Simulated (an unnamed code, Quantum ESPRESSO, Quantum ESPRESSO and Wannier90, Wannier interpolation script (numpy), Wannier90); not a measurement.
## SrTl: intrinsic spin Hall effect

Wanted: a Wannier model of SrTl with spin–orbit coupling and its spin Hall conductivity.

Main program and level: Quantum ESPRESSO and Wannier90; PBE, plane waves, spinors with spin–orbit coupling; Wannier interpolation.

The database entry behind the starting cell is an old determination (1933), so it need not match the best structure at ambient conditions.

### 1. The starting structure

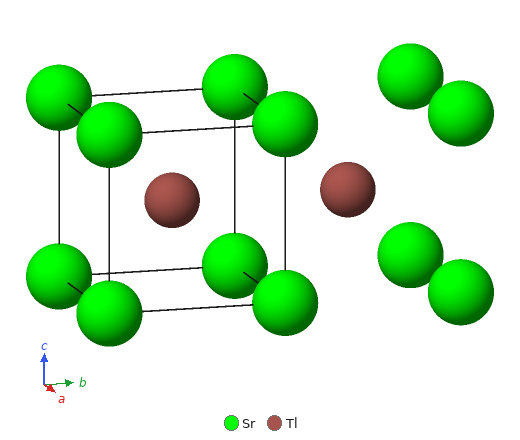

Start, viewed slightly off an axis; strontium green, thallium brown. 1×2×1 cells are drawn. Some periodic images of atoms are drawn too.

The cell is taken from the Crystallography Open Database. 

### 2. Self-consistent run

Without spin–orbit coupling the spin Hall conductivity of a non-magnetic crystal vanishes, so the run uses two-component states. It also sets the energy scale for the windows of the Wannier step.

scf.in

```
&control
  calculation = 'scf', prefix = 'w', outdir = './tmp', pseudo_dir = './pseudo'
/
&system
  ibrav = 0, nat = 2, ntyp = 2
  ecutwfc = 58
  occupations = 'smearing', smearing = 'fd', degauss = 0.003675
  nbnd = 47
  noncolin = .true., lspinorb = .true.
/
&electrons
  conv_thr = 1e-09, mixing_beta = 0.4, mixing_mode = 'plain', electron_maxstep = 100
/
CELL_PARAMETERS angstrom
 4.03200000 0.00000000 0.00000000
 0.00000000 4.03200000 0.00000000
 0.00000000 0.00000000 4.03200000
ATOMIC_SPECIES
 Sr 1.0 Sr.upf
 Tl 1.0 Tl.upf
ATOMIC_POSITIONS crystal
 Sr 0.00000000 0.00000000 0.00000000
 Tl 0.50000000 0.50000000 0.50000000
K_POINTS automatic
 5 5 5 0 0 0
```

Launch:

```
OMP_NUM_THREADS=1 mpirun -n 2 pw.x -nk 2 -in scf.in > scf.out
```

The log of the run:

```text
[excerpt: banner, timings and solver notes left out]
Program PWSCF v.7.5 starts
     bravais-lattice index     =            0
     lattice parameter (alat)  =       7.6194  a.u.
     unit-cell volume          =     442.3420 (a.u.)^3
     number of atoms/cell      =            2
     number of atomic types    =            2
     number of electrons       =        23.00
     number of Kohn-Sham states=           47
     kinetic-energy cutoff     =      58.0000  Ry
     charge density cutoff     =     232.0000  Ry
     scf convergence threshold =      1.0E-09
     mixing beta               =       0.4000
     number of iterations used =            8  plain     mixing
     Exchange-correlation= PBE
                           (   1   4   3   4   0   0   0)
     Non magnetic calculation with spin-orbit
     celldm(1)=   7.619376  celldm(2)=   0.000000  celldm(3)=   0.000000
     celldm(4)=   0.000000  celldm(5)=   0.000000  celldm(6)=   0.000000
     crystal axes: (cart. coord. in units of alat)
               a(1) = (   1.000000   0.000000   0.000000 )
               a(2) = (   0.000000   1.000000   0.000000 )
               a(3) = (   0.000000   0.000000   1.000000 )
     reciprocal axes: (cart. coord. in units 2 pi/alat)
               b(1) = (  1.000000  0.000000  0.000000 )
               b(2) = (  0.000000  1.000000  0.000000 )
               b(3) = (  0.000000  0.000000  1.000000 )
     PseudoPot. # 1 for Sr read from file:
     ./pseudo/Sr.upf
     Pseudo is Norm-conserving + core correction, Zval = 10.0
     Generated using ONCVPSP code by D. R. Hamann
     PseudoPot. # 2 for Tl read from file:
     ./pseudo/Tl.upf
     Pseudo is Norm-conserving + core correction, Zval = 13.0
     Generated using ONCVPSP code by D. R. Hamann
     atomic species   valence    mass     pseudopotential
     Sr               10.00     1.00000     Sr( 1.00)
     Tl               13.00     1.00000     Tl( 1.00)
     48 Sym. Ops., with inversion, found
   Cartesian axes
     site n.     atom                  positions (alat units)
         1        Sr     tau(   1) = (   0.0000000   0.0000000   0.0000000  )
         2        Tl     tau(   2) = (   0.5000000   0.5000000   0.5000000  )
     number of k points=    10  Fermi-Dirac smearing, width (Ry)=  0.0037
                       cart. coord. in units 2pi/alat
        k(    1) = (   0.0000000   0.0000000   0.0000000), wk =   0.0080000
        k(    2) = (   0.0000000   0.0000000   0.2000000), wk =   0.0480000
[... cut ...]
    18.9808  18.9808  19.8743  19.8743  21.3737  21.3737  21.5171
          k = 0.2000 0.2000 0.4000 (  3306 PWs)   bands (ev):
   -26.5481 -26.5481  -9.3872  -9.3872  -8.2959  -8.2959  -8.2059  -8.2059
    -3.2979  -3.2979  -3.2734  -3.2734  -1.1428  -1.1428  -1.1179  -1.1179
    -1.0710  -1.0710   3.1290   3.1290   7.4853   7.4853   9.4626   9.4626
    10.6632  10.6632  11.5844  11.5844  12.8008  12.8008  13.8293  13.8293
    15.1496  15.1496  16.3971  16.3971  16.8689  16.8689  18.0793  18.0793
    18.4667  18.4667  20.1376  20.1376  21.3019  21.3019  22.7027
          k = 0.2000 0.4000 0.4000 (  3304 PWs)   bands (ev):
   -26.5422 -26.5422  -9.4095  -9.4095  -8.3239  -8.3239  -8.2335  -8.2335
    -3.2909  -3.2909  -3.2703  -3.2703  -1.1640  -1.1640  -1.1020  -1.1020
    -1.0426  -1.0426   3.5475   3.5475   7.9405   7.9405   8.5407   8.5407
    10.5966  10.5966  11.4548  11.4548  13.0078  13.0078  13.0579  13.0579
    15.4761  15.4761  15.8757  15.8757  16.9646  16.9646  18.0867  18.0867
    18.4158  18.4158  20.1256  20.1256  21.9419  21.9419  23.1463
          k = 0.4000 0.4000 0.4000 (  3289 PWs)   bands (ev):
   -26.5363 -26.5363  -9.4325  -9.4325  -8.3126  -8.3126  -8.3120  -8.3120
    -3.2667  -3.2667  -3.2570  -3.2570  -1.1650  -1.1650  -1.0381  -1.0381
    -1.0348  -1.0348   4.1628   4.1628   7.6707   7.6707   8.3426   8.3426
     8.8358   8.8358  12.6874  12.6874  13.0448  13.0448  13.1010  13.1010
    16.1492  16.1492  16.1939  16.1939  16.7860  16.7860  17.6387  17.6387
    18.0754  18.0754  18.7119  18.7119  23.7869  23.7869  24.1837
     the Fermi energy is     9.4377 ev
!    total energy              =    -189.86568013 Ry
     estimated scf accuracy    <          1.7E-11 Ry
     smearing contrib. (-TS)   =      -0.00135249 Ry
     internal energy E=F+TS    =    -189.86432764 Ry
     The total energy is F=E-TS. E is the sum of the following terms:
     one-electron contribution =     -40.97197221 Ry
     hartree contribution      =      33.57391982 Ry
     xc contribution           =     -54.93136842 Ry
     ewald contribution        =    -127.53490683 Ry
     convergence has been achieved in   9 iterations
     XML data file, charge density, pseudopotentials, collected wavefunctions
     Called by init_run:
     Called by electrons:
     Called by c_bands:
     Called by *egterg:
     Called by h_psi:
                                        0.00s GPU  (     242 calls)
     General routines
     Parallel routines
=------------------------------------------------------------------------------=
   JOB DONE.
=------------------------------------------------------------------------------=
=------------------------------------------------------------------------------=
   JOB DONE.
=------------------------------------------------------------------------------=
```

The job ended after 26 s (2 MPI ranks of Arm Neoverse V1, shared host).

Numbers from this step:

* Fermi energy: 9.438 eV

The run, held to time reversal, converged; its Fermi energy lies at 9.44 eV on this program's zero.

### 3. Reference path

A path that lies mostly off the mesh serves as the test of the interpolation.

bands.in

```
&control
  calculation = 'bands', prefix = 'w', outdir = './tmp', pseudo_dir = './pseudo', verbosity = 'low'
/
&system
  ibrav = 0, nat = 2, ntyp = 2
  ecutwfc = 58
  occupations = 'smearing', smearing = 'fd', degauss = 0.003675
  nbnd = 47
  noncolin = .true., lspinorb = .true.
/
&electrons
  conv_thr = 1e-09, mixing_beta = 0.4, mixing_mode = 'plain', electron_maxstep = 100, diago_full_acc = .true.
/
CELL_PARAMETERS angstrom
 4.03200000 0.00000000 0.00000000
 0.00000000 4.03200000 0.00000000
 0.00000000 0.00000000 4.03200000
ATOMIC_SPECIES
 Sr 1.0 Sr.upf
 Tl 1.0 Tl.upf
ATOMIC_POSITIONS crystal
 Sr 0.00000000 0.00000000 0.00000000
 Tl 0.50000000 0.50000000 0.50000000
K_POINTS crystal_b
6
 0.00000000 0.00000000 0.00000000 10
 0.00000000 0.50000000 0.00000000 10
 0.50000000 0.50000000 0.00000000 10
 0.00000000 0.00000000 0.00000000 10
 0.50000000 0.50000000 0.50000000 10
 0.00000000 0.50000000 0.00000000 10
```

Launch:

```
OMP_NUM_THREADS=1 mpirun -n 2 pw.x -nk 2 -in bands.in > bands.out
```

The log of the run:

```text
[excerpt: banner, timings and solver notes left out]
[banner, memory and clock lines left out]
     bravais-lattice index     =            0
     lattice parameter (alat)  =       7.6194  a.u.
     unit-cell volume          =     442.3420 (a.u.)^3
     number of atoms/cell      =            2
     number of atomic types    =            2
     number of electrons       =        23.00
     number of Kohn-Sham states=           47
     kinetic-energy cutoff     =      58.0000  Ry
     charge density cutoff     =     232.0000  Ry
     Exchange-correlation= PBE
[...]
k = 0.0000 0.5000 0.0000 (  3362 PWs)   bands (ev):
   -26.5543 -26.5543  -9.3725  -9.3725  -8.3011  -8.3011  -8.1392  -8.1392
    -3.3055  -3.3055  -3.2659  -3.2659  -1.1591  -1.1591  -1.0941  -1.0941
    -1.0764  -1.0764   2.9956   2.9956   6.2684   6.2684  10.5895  10.5895
    10.8921  10.8921  11.1471  11.1471  14.3452  14.3452  15.1883  15.1883
    15.5847  15.5847  16.1257  16.1257  16.9690  16.9690  18.0371  18.0371
    18.2604  18.2604  18.2882  18.2882  18.5617  18.5617  23.5480
     XML data file, pseudopotentials, collected wavefunctions
                                        0.00s GPU  (    1475 calls)
                                        0.00s GPU  (    1475 calls)
```

It took 2.1 min on 2 MPI ranks; 4.3 min of CPU time.

### 4. States on the Wannier mesh

This interface needs every point of a uniform mesh, without symmetry, and many empty states for the outer window.

nscf.in

```
&control
  calculation = 'nscf', prefix = 'w', outdir = './tmp', pseudo_dir = './pseudo', verbosity = 'low'
/
&system
  ibrav = 0, nat = 2, ntyp = 2
  ecutwfc = 58
  occupations = 'smearing', smearing = 'fd', degauss = 0.003675
  nbnd = 72
  noncolin = .true., lspinorb = .true.
  nosym = .true., noinv = .true.
/
&electrons
  conv_thr = 1e-09, mixing_beta = 0.4, mixing_mode = 'plain', electron_maxstep = 100, diago_full_acc = .true.
/
CELL_PARAMETERS angstrom
 4.03200000 0.00000000 0.00000000
 0.00000000 4.03200000 0.00000000
 0.00000000 0.00000000 4.03200000
ATOMIC_SPECIES
 Sr 1.0 Sr.upf
 Tl 1.0 Tl.upf
ATOMIC_POSITIONS crystal
 Sr 0.00000000 0.00000000 0.00000000
 Tl 0.50000000 0.50000000 0.50000000
K_POINTS crystal
64
 0.0000000000 0.0000000000 0.0000000000 0.01562500
 0.0000000000 0.0000000000 0.2500000000 0.01562500
 0.0000000000 0.0000000000 0.5000000000 0.01562500
 ... (the rest of the uniform mesh)
```

Launch:

```
OMP_NUM_THREADS=1 mpirun -n 2 pw.x -nk 2 -in nscf.in > nscf.out
```

The log of the run:

```text
[excerpt: banner, timings and solver notes left out]
[banner, memory and clock lines left out]
     bravais-lattice index     =            0
     lattice parameter (alat)  =       7.6194  a.u.
     unit-cell volume          =     442.3420 (a.u.)^3
     number of atoms/cell      =            2
     number of atomic types    =            2
     number of electrons       =        23.00
     number of Kohn-Sham states=           72
     kinetic-energy cutoff     =      58.0000  Ry
     charge density cutoff     =     232.0000  Ry
[...]
15.5692  15.5692  15.9057  15.9057  16.5704  16.5704  18.8980  18.8980
    19.0313  19.0313  20.7039  20.7039  21.2612  21.2612  21.5559  21.5559
    22.1301  22.1301  25.1940  25.1940  25.4942  25.4942  25.5666  25.5666
    26.3977  26.3977  27.2398  27.2398  27.2702  27.2702  28.7217  28.7217
    31.5003  31.5003  31.5431  31.5431  32.7108  32.7108  33.0057  33.0057
     the Fermi energy is     9.2599 ev
     (compare with:     9.4377 eV, computed in scf)
     XML data file, pseudopotentials, collected wavefunctions
                                        0.00s GPU  (    1530 calls)
                                        0.00s GPU  (    1530 calls)
```

The job ended after 4.3 min (2 MPI ranks; 8.5 min of CPU time).

### 5. Overlaps, projections and spin matrices

Overlaps between neighbouring points give spreads and the position operator; the spin matrices serve the spin current.

pw2wan.in

```
&inputpp
  outdir = './tmp', prefix = 'w', seedname = 'w'
  write_mmn = .true., write_amn = .true., write_spn = .true., spn_formatted = .true.
/
```

Launch:

```
OMP_NUM_THREADS=1 mpirun -n 2 pw2wannier90.x -in pw2wan.in > pw2wannier90.out
```

The log of the run:

```text
[excerpt: banner, timings and solver notes left out]
[banner, memory and clock lines left out]
     Reading nscf_save data
     ./tmp/w.save/
     IMPORTANT: XC functional enforced from input :
     Exchange-correlation= PBE
                           (   1   4   3   4   0   0   0)
     Any further DFT definition will be discarded
     Please, verify this is what you really want
     Reading collected, re-writing distributed wavefunctions
      Spin CASE ( non-collinear )
  Wannier mode is: standalone
  -----------------
  *** Reading nnkp
  -----------------
[...]
0.000000    0.000000    0.000000  1  1  1    1.000000
[... cut ...]
  *** Compute  A projections
  Number of local k points =       64
  AMN calculated
  ---------------
  *** Compute  M
  ---------------
  Number of local k points =       64
  MMN calculated
  ------------------
  *** Compute  Spin
  ------------------
  Number of local k points =       64
  SPIN calculated
  *** Orbital terms are not computed
  *** SHC terms are not computed
  ----------------
  *** Write bands
  ----------------
  *** Plot info is not printed
  *** Parity info is not printed
  ------------
  *** Stop pp
  ------------
     Internal routines:
     Internal routines:
```

Run time: 41 s. Hardware: 2 MPI ranks.

### 6. Wannier90

The subspace is chosen for smoothness across the zone with the frozen states kept; with no localisation steps the functions are the projections of the trial orbitals on that subspace.

w.win

```
num_wann = 26
num_bands = 54
exclude_bands = 1-18
dis_win_max = 30.8
dis_froz_max = 12.44
dis_num_iter = 100
dis_conv_tol = 1e-7
dis_mix_ratio = 0.8
num_iter = 0
conv_tol = 1e-6
conv_window = 4
num_print_cycles = 50
guiding_centres = true
spinors = true
spn_formatted = true
write_u_matrices = true
begin projections
f=0.000000,0.000000,0.000000:s;p;d
f=0.500000,0.500000,0.500000:s;p
end projections
begin unit_cell_cart
ang
 4.03200000 0.00000000 0.00000000
 0.00000000 4.03200000 0.00000000
 0.00000000 0.00000000 4.03200000
end unit_cell_cart
begin atoms_frac
Sr 0.00000000 0.00000000 0.00000000
Tl 0.50000000 0.50000000 0.50000000
end atoms_frac
mp_grid = 4 4 4
begin kpoints
 0.0000000000 0.0000000000 0.0000000000
 0.0000000000 0.0000000000 0.2500000000
 0.0000000000 0.0000000000 0.5000000000
 ... (the rest of the uniform mesh)
end kpoints
```

Launch:

```
OMP_NUM_THREADS=1 mpirun -n 2 wannier90.x w > wannier90.out
```

The log of the run:

```text
[excerpt: banners, tables of k-points and intermediate centres left out]
                                    SYSTEM
                                    ------
                              Lattice Vectors (Ang)
                    a_1     4.032000   0.000000   0.000000
                    a_2     0.000000   4.032000   0.000000
                    a_3     0.000000   0.000000   4.032000
                   Unit Cell Volume:      65.54832  (Ang^3)
                        Reciprocal-Space Vectors (Ang^-1)
                    b_1     1.558330   0.000000   0.000000
                    b_2     0.000000   1.558330   0.000000
                    b_3     0.000000   0.000000   1.558330
 *----------------------------------------------------------------------------*
 |   Site       Fractional Coordinate          Cartesian Coordinate (Ang)     |
 +----------------------------------------------------------------------------+
 | sr   1   0.00000   0.00000   0.00000   |    0.00000   0.00000   0.00000    |
 | tl   1   0.50000   0.50000   0.50000   |    2.01600   2.01600   2.01600    |
 *----------------------------------------------------------------------------*
                                ------------
                                K-POINT GRID
                                ------------
             Grid size =  4 x  4 x  4      Total points =   64
 *---------------------------------- MAIN ------------------------------------*
 |  Number of Wannier Functions               :                26             |
 |  Number of Objective Wannier Functions     :                26             |
 |  Number of input Bloch states              :                54             |
[... cut ...]
 *------------------------------- WANNIERISE ---------------------------------*
[... further iterations ...]
 | Iter  Delta Spread     RMS Gradient      Spread (Ang^2)  |<-- CONV
 +--------------------------------------------------------------------+<-- CONV
 Initial State
      0     0.690E+02     0.0000000000       69.0303481414  <-- CONV
 Final State
  WF centre and spread    1  ( -0.000000, -0.000000, -0.000000 )     3.39229412
  WF centre and spread    2  ( -0.000000,  0.000000,  0.000000 )     3.39229412
  WF centre and spread    3  ( -0.000000,  0.000000,  0.000000 )     3.96097695
  WF centre and spread    4  (  0.000000, -0.000000, -0.000000 )     3.96097695
  WF centre and spread    5  (  0.000000,  0.000000, -0.000000 )     3.96101091
  WF centre and spread    6  (  0.000000,  0.000000,  0.000000 )     3.96101091
  WF centre and spread    7  ( -0.000000,  0.000000,  0.000000 )     3.96101091
  WF centre and spread    8  ( -0.000000,  0.000000, -0.000000 )     3.96101091
  WF centre and spread    9  (  0.000000,  0.000000, -0.000000 )     2.13007151
  WF centre and spread   10  ( -0.000000,  0.000000, -0.000000 )     2.13007151
  WF centre and spread   11  (  0.000000, -0.000000, -0.000000 )     2.01562525
  WF centre and spread   12  (  0.000000, -0.000000, -0.000000 )     2.01562525
  WF centre and spread   13  (  0.000000,  0.000000, -0.000000 )     2.01562525
  WF centre and spread   14  (  0.000000, -0.000000, -0.000000 )     2.01562525
  WF centre and spread   15  (  0.000000, -0.000000,  0.000000 )     2.13007365
  WF centre and spread   16  (  0.000000, -0.000000,  0.000000 )     2.13007365
  WF centre and spread   17  (  0.000000,  0.000000, -0.000000 )     2.01562349
  WF centre and spread   18  (  0.000000,  0.000000, -0.000000 )     2.01562349
  WF centre and spread   19  (  2.016000,  2.016000,  2.016000 )     1.72447757
  WF centre and spread   20  (  2.016000,  2.016000,  2.016000 )     1.72447757
  WF centre and spread   21  (  2.016000,  2.016000,  2.016000 )     2.40279269
  WF centre and spread   22  (  2.016000,  2.016000,  2.016000 )     2.40279269
  WF centre and spread   23  (  2.016000,  2.016000,  2.016000 )     2.40279589
  WF centre and spread   24  (  2.016000,  2.016000,  2.016000 )     2.40279589
  WF centre and spread   25  (  2.016000,  2.016000,  2.016000 )     2.40279589
  WF centre and spread   26  (  2.016000,  2.016000,  2.016000 )     2.40279589
  Sum of centres and spreads ( 16.128000, 16.128000, 16.128000 )    69.03034814
         Spreads (Ang^2)       Omega I      =    42.013123196
        ================       Omega D      =     0.001435805
                               Omega OD     =    27.015789140
    Final Spread (Ang^2)       Omega Total  =    69.030348141
 Writing checkpoint file w.chk... done
 *---------------------------------------------------------------------------*
 |                               PLOTTING                                    |
 *---------------------------------------------------------------------------*
 All done: wannier90 exiting
```

Read from the output:

```
gauge-invariant spread : 42.01 Å²
diagonal spread        : 0.001436 Å²
off-diagonal spread    : 27.02 Å²
total spread           : 69.03 Å²
```

(Continued in part 2 of 2.)

[Logs and program files are shortened in this print: banners, set-up blocks, solver, clock and traceback lines can be left out without a mark of their own.]

[Logs are printed without paths, hosts, clocks, repeated set-up lines and the standing remarks that a program may print on its own settings, such as how far it seeks lower states.]

[Hosts, paths, dates, database ids (printed as entryN), source tags and the programs' standing remarks are cut or masked in the printed files.]

[Where a cell is said to come from a database of computed structures, the database is the Materials Project.]

[Lattice constants of own cells that a recipe calls measured were typed without a cited source.]
